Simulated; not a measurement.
# Pt: electrical resistivity against temperature

Pt, cubic, space group Fm3̄m (No. 225), with a = 3.971 Å. Computed with PBE: phonons by linear response on 6 × 6 × 6 wavevectors and couplings interpolated to a 24 × 24 × 24 mesh, at the computed lattice constants.

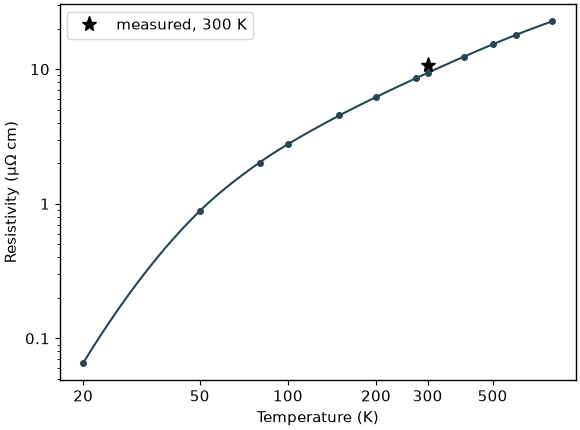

At 300 K scattering by phonons gives 9.39 μΩ cm. The measured resistivity of Pt is 10.8 μΩ cm, so the calculation is 13 % too low. Above room temperature the resistivity rises as T to the power 0.90, almost in proportion to T. Impurities, defects and surfaces, which add to the resistivity of a real sample, are left out.

Spin–orbit coupling is left out; with Pt in the crystal it can change these values noticeably.

Measured cost: 23 min on 4 threads of Intel Xeon Platinum 8375C at 2.90GHz (Ice Lake), shared host (DFPT phonons and electron-phonon coupling, PBE, Pt, 1 atom, k-mesh 18×18×18, cutoff 420 eV, q-mesh 6×6×6, dense mesh 24×24×24).
